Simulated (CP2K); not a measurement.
**Co: density, localisation and related maps**

The calculation's input:

```
&GLOBAL
  PROJECT co_scf
  RUN_TYPE ENERGY_FORCE
  PRINT_LEVEL LOW
&END GLOBAL
&FORCE_EVAL
  METHOD QS
  STRESS_TENSOR ANALYTICAL
  &DFT
    BASIS_SET_FILE_NAME BASIS_MOLOPT_UZH
    POTENTIAL_FILE_NAME POTENTIAL_UZH
    UKS T
    MULTIPLICITY 5
    &MGRID
      CUTOFF 850
      REL_CUTOFF 60
      NGRIDS 5
    &END MGRID
    &QS
      METHOD GPW
      EPS_DEFAULT 1.0E-10
    &END QS
    &KPOINTS
      SCHEME MONKHORST-PACK 12 12 7
      GAMMA_CENTERED T
      SYMMETRY T
      SYMMETRY_BACKEND SPGLIB
    &END KPOINTS
    &SCF
      SCF_GUESS ATOMIC
      EPS_SCF 1.0E-6
      MAX_SCF 150
      ADDED_MOS 16 20
      CHOLESKY OFF
      EPS_EIGVAL 1.0E-7
      &DIAGONALIZATION ON
        ALGORITHM STANDARD
      &END DIAGONALIZATION
      &MIXING ON
        METHOD PULAY_MIXING
        ALPHA 0.4
        BETA 1.5
        NBUFFER 6
      &END MIXING
      &SMEAR ON
        METHOD GAUSSIAN
        SIGMA [eV] 0.1
      &END SMEAR
    &END SCF
    &XC
      &XC_FUNCTIONAL
        &PBE
          PARAMETRIZATION PBESOL
        &END PBE
      &END XC_FUNCTIONAL
    &END XC
    &PRINT
      &KPOINTS ON
      &END KPOINTS
      &MULLIKEN ON
      &END MULLIKEN
      &MO ON
        ENERGIES T
        OCCUPATION_NUMBERS T
        &EACH
          QS_SCF 0
        &END EACH
        ADD_LAST NUMERIC
      &END MO
      &LOWDIN ON
      &END LOWDIN
      &HIRSHFELD ON
        SHAPE_FUNCTION DENSITY
      &END HIRSHFELD
      &E_DENSITY_CUBE ON
        STRIDE 2
      &END E_DENSITY_CUBE
      &V_HARTREE_CUBE ON
        STRIDE 2
      &END V_HARTREE_CUBE
      &ELF_CUBE ON
        STRIDE 2
      &END ELF_CUBE
    &END PRINT
  &END DFT
  &SUBSYS
    &CELL
      ABC 2.4719999032 2.4719999032 4.0211440800
      ALPHA_BETA_GAMMA 90.0000000000 90.0000000000 120.0000000003
      PERIODIC XYZ
    &END CELL
    &COORD
      SCALED
      Co  0.6666666667 0.3333333333 0.7500000000
      Co  0.3333333333 0.6666666667 0.2500000000
    &END COORD
    &KIND Co
      BASIS_SET TZVP-MOLOPT-PBE-GTH-q17
      POTENTIAL GTH-PBE-q17
      MAGNETIZATION 2.0
    &END KIND
    &PRINT
      &ATOMIC_COORDINATES ON
      &END ATOMIC_COORDINATES
      &CELL ON
      &END CELL
    &END PRINT
  &END SUBSYS
  &PRINT
    &FORCES ON
    &END FORCES
    &STRESS_TENSOR ON
    &END STRESS_TENSOR
  &END PRINT
&END FORCE_EVAL
```

Run with:

```sh
OMP_NUM_THREADS=1 cp2k.psmp -i co_scf.inp -o co_scf.out
```

Below, planes, directions and counts refer to the conventional cell (a = 2.47 Å, b = 2.47 Å, c = 4.02 Å, α = 90.00°, β = 90.00°, γ = 120.00°).

Space group P6₃/mmc; a structure from a database of computed crystals, not necessarily the ambient phase; computed pressure about −4 GPa in this cell; spin-polarised.

Level of theory: Kohn-Sham DFT of a periodic cell, PBEsol, GTH-PBE with UZH-TZVP basis in CP2K.

The density is the valence pseudo-density of a pseudopotential calculation; it isn't the true density close to the nuclei.

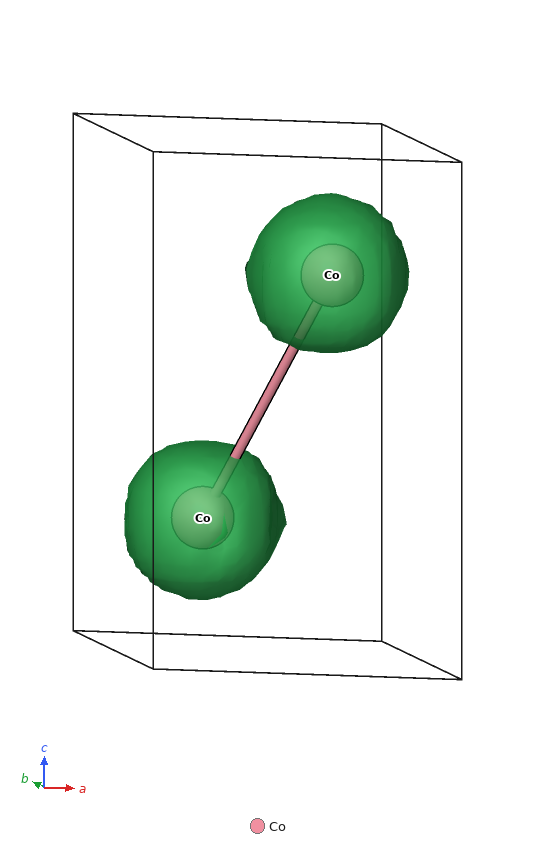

Figure 1. Isosurfaces of the magnetisation density (up minus down) at +0.4 (green) and −0.4 e/Å³ (red), seen slightly off an axis. Sticks mark near contacts.

Describe the spin distribution.

The spin density sits on Co: +1.7 μB (×2) in one cell of 2 atoms: parallel moments (a ferromagnetic arrangement) in this solution. The cell of the calculation (2 atoms) carries 3.3 μB of net spin moment. Only one sign reaches the isovalue.

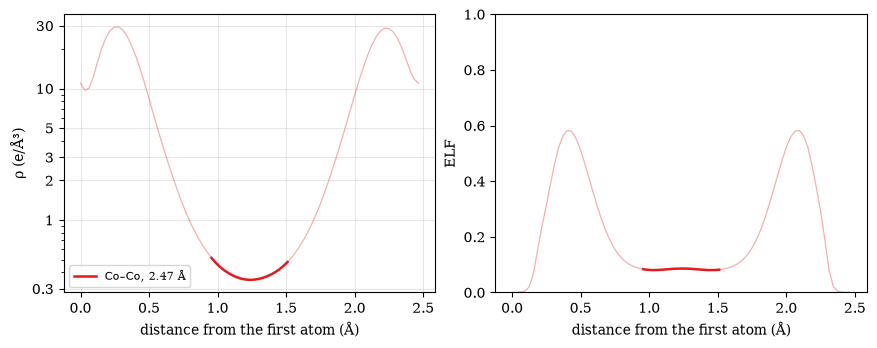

Figure 2. Valence pseudo-density and ELF of the up spins along straight lines between neighbouring atoms. Thin, pale parts lie inside the atomic spheres.

What can be read from the curves?

Co–Co (2.47 Å): the density is about 0.35 e/Å³ at the midpoint; the ELF is about 0.10 at the midpoint.

The PBEsol single point behind this (2 atoms in its input) took 4.1 min on one thread of Arm Neoverse V1. The host was shared with other jobs.
